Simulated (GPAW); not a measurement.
## S K ELNES/XANES of TlS (R-3m) from DFT

How does the S K edge of TlS (R-3m) move when the bonds are compressed or stretched?

Calculated with GPAW 26.7.0; X-ray absorption from dipole matrix elements to empty bands, plane-wave PAW LDA, without spin-orbit coupling.

## (1) Set-up

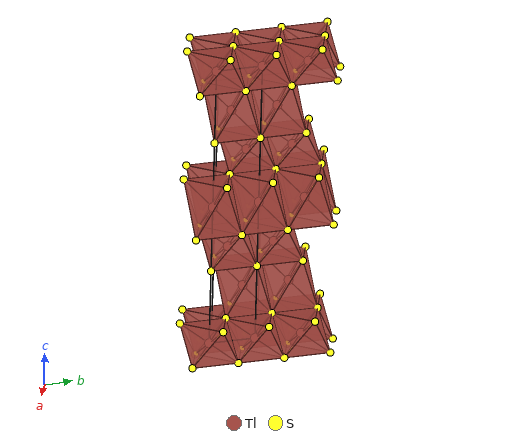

The starting structure, seen slightly off an axis (thallium brown, sulfur yellow). 1×2×1 cells are drawn. This picture shows the conventional cell, with its axes. Some periodic images of atoms are drawn too.

As a file:

```cif
data_structure
_symmetry_space_group_name_H-M 'R-3m:H'
_symmetry_Int_Tables_number 166
_cell_length_a 4.0027
_cell_length_b 4.0027
_cell_length_c 21.9106
_cell_angle_alpha 90.000
_cell_angle_beta 90.000
_cell_angle_gamma 120.000
_cell_volume 304.01
loop_
_atom_site_label
_atom_site_type_symbol
_atom_site_symmetry_multiplicity
_atom_site_Wyckoff_symbol
_atom_site_fract_x
_atom_site_fract_y
_atom_site_fract_z
_atom_site_occupancy
Tl1 Tl 3 b 0.66667 0.33333 0.83333 1
Tl2 Tl 3 a 0.00000 0.00000 0.00000 1
S1 S 6 c 0.33333 0.66667 0.93156 1
```

## (2) The field without a hole

The ground state comes first: it tells whether the system has a gap, which decides how the excited electron is treated.

scf.py

```python
import numpy as np
from ase import Atoms
from ase.parallel import parprint, paropen
from gpaw import GPAW, PW, FermiDirac, Mixer, MixerDif, setup_paths
from gpaw.test import gen
setup_paths.insert(0, '.')
gen('S', name='nch1s', xcname='LDA', corehole=(1, 0, 0), write_xml=True)
from gpaw.mpi import world
world.barrier()

atoms = Atoms('Tl2S2',
    cell=[[2.00133425, 1.15547087, 7.30351667],
     [-2.00133425, 1.15547087, 7.30351667],
     [0, -2.31094174, 7.30351667]],
    scaled_positions=[[0.5, 0.5, 0.5],
     [0, 0, 0],
     [0.26489654, 0.26489654, 0.26489654],
     [0.73510346, 0.73510346, 0.73510346]],
    pbc=True)
atoms.calc = calc = GPAW(legacy_gpaw=True, mode=PW(430), xc='LDA', setups={2: 'nch1s'},
    kpts={'size': (7, 7, 7), 'gamma': True}, occupations=FermiDirac(0.05),
    charge=0, mixer=Mixer(0.1, 5, 50), maxiter=150,
    convergence={'density': 0.0001}, txt='scf.txt')
energy = atoms.get_potential_energy() + calc.get_reference_energy()
ef = calc.get_fermi_level()
out = dict(energy=energy, fermi=ef, forces=atoms.get_forces().tolist())
parprint(f'all-electron energy {energy:.4f} eV, Fermi level {ef:.4f} eV')
ev = np.array([[calc.get_eigenvalues(k, s) for k in range(len(calc.get_ibz_k_points()))] for s in range(calc.get_number_of_spins())])
out['homo'], out['lumo'], out['counts'] = ev[ev < ef].max(), ev[ev > ef].min(), sorted(set((ev < ef).sum((0, 2)).tolist()))
out['filled'] = (ev[:, 0] < ef).sum(1).tolist()
import json
with paropen('out.json', 'w') as f:
    json.dump(out, f)
```

Launch:

```console
> OMP_NUM_THREADS=1 mpirun -n 2 gpaw python scf.py
```

Numbers of over 12 decimals in the logs are rounded to 6 here.

The program printed:

```text
Input parameters:
  convergence: {density: 0.0001}
  kpts: {gamma: True,
         size: (7, 7, 7)}
  maxiter: 150
  mixer: {backend: pulay,
          beta: 0.1,
          method: separate,
          nmaxold: 5,
          weight: 50}
  mode: {ecut: 430.0,
         name: pw}
  occupations: {fixmagmom: False,
                name: fermi-dirac,
                width: 0.05}
  setups: {2: nch1s}

Initialize ...

[... PAW data sets ...]

Reference energy: -1121144.842922  # eV

Spin-paired calculation

[... convergence settings ...]
Symmetries present (total): 2
  [... symmetry matrices ...]

343 k-points: 7 x 7 x 7 Monkhorst-Pack grid
100 k-points in the irreducible part of the Brillouin zone
       k-points in crystal coordinates                weights
   0:     0.00000000    0.00000000    0.00000000          1/343
   1:     0.00000000    0.00000000    0.14285714          2/343
   2:     0.00000000    0.00000000    0.28571429          2/343
   3:     0.00000000    0.00000000    0.42857143          2/343
   4:     0.14285714   -0.14285714    0.00000000          2/343
   5:     0.14285714   -0.14285714    0.14285714          4/343
   6:     0.14285714   -0.14285714    0.28571429          4/343
   7:     0.14285714   -0.14285714    0.42857143          4/343
   8:     0.14285714    0.00000000   -0.42857143          4/343
   9:     0.14285714    0.00000000   -0.28571429          4/343
          ...
  99:     0.42857143    0.42857143    0.42857143          2/343

Wave functions: Plane wave expansion
  Cutoff energy: 430.000 eV
  Number of coefficients (min, max): 2029, 2073
  Pulay-stress correction: 0.000000 eV/Ang^3 (de/decut=0.000000)
  Using FFTW library
  Wavefunction extrapolation:
    Improved wavefunction reuse through dual PAW basis

Occupation numbers: Fermi-Dirac:
  width: 0.0500  # eV

Eigensolver
   Davidson(niter=2)

Densities:
  Coarse grid: 40*40*40 grid
  Fine grid: 80*80*80 grid
  Total Charge: 0.000000

Density mixing:
  Method: separate
  Backend: pulay
  Linear mixing parameter: 0.1
  old densities: 5
  Width of damping distribution: 1.1
  Damping of long wavelength oscillations: 50

[... Hamiltonian set-up ...]
Number of atoms: 4
Number of atomic orbitals: 26
Number of bands in calculation: 26
Number of valence electrons: 38
Bands to converge: occupied

... initialized

Initializing position-dependent things.

Density initialized from atomic densities
Creating initial wave functions:
  26 bands from LCAO basis set

       S

       Tl

       S

       Tl

Atomic positions and initial magnetic moments

Positions:
   0 Tl     0.000000    0.000000   10.955275    ( 0.0000,  0.0000,  0.0000)
   1 Tl     0.000000    0.000000    0.000000    ( 0.0000,  0.0000,  0.0000)
   2 S      0.000000   -0.000000    5.804029    ( 0.0000,  0.0000,  0.0000)
   3 S     -0.000000    0.000000   16.106521    ( 0.0000,  0.0000,  0.0000)

Unit cell:
           periodic     x           y           z      points  spacing
  1. axis:    yes    2.001334    1.155471    7.303517    40     0.0856
  2. axis:    yes   -2.001334    1.155471    7.303517    40     0.0856
  3. axis:    yes    0.000000   -2.310942    7.303517    40     0.0856

  Lengths:   7.660405   7.660405   7.660405
  Angles:   30.289319  30.289319  30.289319

Effective grid spacing dv^(1/3) = 0.1166

iter:   1   -17.144766
iter:   2   -16.869048   -1.80  -1.24
iter:   3   -16.517719   -1.61  -1.33
iter:   4   -16.512376   -3.16  -1.70
iter:   5   -16.503695c  -3.36  -1.77
iter:   6   -16.501523c  -4.05  -2.60
iter:   7   -16.501418c  -5.22  -2.97
iter:   8   -16.501389c  -5.50  -3.10
iter:   9   -16.501384c  -5.50  -3.21
iter:  10   -16.501383c  -6.00  -3.61
iter:  11   -16.501381c  -7.14  -4.00
iter:  12   -16.501379c  -6.54  -4.05c
iter:  13   -16.501379c  -7.33  -4.17c
iter:  14   -16.501378c  -7.72c -4.28c

Converged after 14 iterations.

Dipole moment: (-0.000000, -0.000000, -0.000000) |e|*Ang

Energy contributions relative to reference atoms: (reference = -1121144.842922)

Kinetic:        +15.384551
Potential:      -15.202051
External:        +0.000000
XC:             -16.888001
Entropy (-ST):   -0.002939
Local:           +0.205592
SIC:             +0.000000
--------------------------
Free energy:    -16.502848
Extrapolated:   -16.501378

Showing only first 2 kpts
 Kpt  Band  Eigenvalues  Occupancy
  0    17      4.41423    2.00000
  0    18      4.41423    2.00000
  0    19      7.12831    0.00000
  0    20      7.52670    0.00000

  1    17      4.30405    2.00000
  1    18      4.41340    2.00000
  1    19      6.52590    0.00000
  1    20      8.31590    0.00000

Fermi level: 5.23580

No gap
No difference between direct/indirect transitions

Forces in eV/Ang:
  0 Tl    0.00000   -0.00000   -0.00000
  1 Tl    0.00000    0.00000    0.00000
  2 S     0.00000    0.00000   -0.03645
  3 S     0.00000   -0.00000    0.03645
Scalar-relativistic atomic LDA calculation for S (Sulfur, Z=16)
Core hole in 1s state (1s occupation: 2.0)
450 radial gridpoints.
|------------------------------------------------|
|------------------------------------------------|
[... the atom generator's iteration count ...]

Energy contributions:
-------------------------
Kinetic:     +398.923399
XC:           -24.210329
Potential:   -772.509196
-------------------------
Total:       -397.796126

state      eigenvalue         ekin         rmax
-----------------------------------------------
1s^2.0 :   -88.078630   121.519046        0.063
2s^2.0 :    -7.745453    18.438857        0.389
2p^6.0 :    -5.751715    17.606302        0.325
3s^2.0 :    -0.634959     2.788351        1.406
3p^4.0 :    -0.261139     1.948270        1.598
-----------------------------------------------
(units: Bohr and Hartree)

Generating PAW setup
Kinetic energy of the core from tauc = 386.637961
Cutoffs:
rc(s)=1.840
rc(p)=1.850
rc(d)=1.700
rc(vbar)=1.720
rc(comp)=1.430
rc(nct)=1.850

Kinetic energy of the core states: 385.553617
Charge: 0.0
Core electrons: 10.0
Valence electrons: 6.0
Pseudo-core charge: 0.059824
Shape function alpha=4.890
Pseudo-electron charge 6.430847
state    eigenvalue         norm
--------------------------------
3s(2) :    -0.634959     1.191395
*s    :     0.365041
3p(4) :    -0.261139     0.997058
*p    :     0.738861
*d    :     0.000000
--------------------------------

Diagonalizing with gridspacing h=0.050

state   all-electron     PAW
-------------------------------
3s:      -0.634959    -0.635587
3p:      -0.261139    -0.261554
*d:                    0.043150
*f:                    0.074695
-------------------------------
all-electron energy -1121161.3443 eV, Fermi level 5.2358 eV
```

It took 2 min on 2 MPI ranks of Arm Neoverse V2, shared host; peak memory 0.31 GiB.

The mesh shows no gap, so the system is treated as a metal and the core electron is put at the Fermi level (neutral cell).

## (3) Supercell without a hole, the energy reference

The photon energy needs a difference of total energies, so the cell and mesh of the coming hole run are first run without a hole.

scf.py, as its differences from that of step 2:

```diff
@@ -10,13 +10,21 @@
 
-atoms = Atoms('Tl2S2',
-    cell=[[2.00133425, 1.15547087, 7.30351667],
-     [-2.00133425, 1.15547087, 7.30351667],
-     [0, -2.31094174, 7.30351667]],
-    scaled_positions=[[0.5, 0.5, 0.5],
+atoms = Atoms('Tl6S6',
+    cell=[[0, 6.93282521, 0],
+     [6.00400275, 3.4664126, 0],
+     [-2.00133425, -1.15547087, -7.30351667]],
+    scaled_positions=[[0, 0.5, 0.5],
+     [0.33333333, 0.83333333, 0.5],
+     [0.66666667, 0.16666667, 0.5],
      [0, 0, 0],
-     [0.26489654, 0.26489654, 0.26489654],
-     [0.73510346, 0.73510346, 0.73510346]],
+     [0.33333333, 0.33333333, 0],
+     [0.66666667, 0.66666667, 0],
+     [0, 0.73510346, 0.20531038],
+     [0.33333333, 0.06843679, 0.20531038],
+     [0.66666667, 0.40177013, 0.20531038],
+     [0, 0.26489654, 0.79468962],
+     [0.33333333, 0.59822987, 0.79468962],
+     [0.66666667, 0.93156321, 0.79468962]],
     pbc=True)
-atoms.calc = calc = GPAW(legacy_gpaw=True, mode=PW(430), xc='LDA', setups={2: 'nch1s'},
-    kpts={'size': (7, 7, 7), 'gamma': True}, occupations=FermiDirac(0.05),
+atoms.calc = calc = GPAW(legacy_gpaw=True, mode=PW(430), xc='LDA', setups={6: 'nch1s'},
+    kpts={'size': (3, 3, 3), 'gamma': True}, occupations=FermiDirac(0.1),
     charge=0, mixer=Mixer(0.1, 5, 50), maxiter=150,
```

The program printed:

```text
Input parameters:
  convergence: {density: 0.0001}
  kpts: {gamma: True,
         size: (3, 3, 3)}
  maxiter: 150
  mixer: {backend: pulay,
          beta: 0.1,
          method: separate,
          nmaxold: 5,
          weight: 50}
  mode: {ecut: 430.0,
         name: pw}
  occupations: {fixmagmom: False,
                name: fermi-dirac,
                width: 0.1}
  setups: {6: nch1s}

Initialize ...

[...]
3s(2) :    -0.634959     1.191395
*s    :     0.365041
3p(4) :    -0.261139     0.997058
*p    :     0.738861
*d    :     0.000000
--------------------------------

Diagonalizing with gridspacing h=0.050

state   all-electron     PAW
-------------------------------
3s:      -0.634959    -0.635587
3p:      -0.261139    -0.261554
*d:                    0.043150
*f:                    0.074695
-------------------------------
all-electron energy -3363484.0087 eV, Fermi level 5.3488 eV
[key lines of the parts left out:]
Converged after 13 iterations.
Dipole moment: (0.000000, 0.000000, 0.000000) |e|*Ang
Free energy:    -49.505776
Fermi level: 5.34883
```

The job ended after 68 s (2 MPI ranks; peak memory 0.34 GiB).

Reference energy: -3363484.009 eV with the cores included.

[end of part 1 of 3]

[Banner, clock and machine lines of the logs are left out without a mark of their own.]

[Logs are printed without paths, hosts, clocks, repeated set-up lines and the standing remarks that a program may print on its own settings, such as how far it seeks lower states.]

[Hosts, paths, dates, database ids (printed as entryN), source tags and the programs' standing remarks are cut or masked in the printed files.]

[Lists of maxima count a maximum above −3 eV only where it reaches 4 % of the highest in the window and stands out from its surroundings by 2 % of it (1.5 % where it reaches 55 %); shoulders and weaker maxima are passed over, and of the rest the first, up to two pre-edge ones and the few strongest are named.]
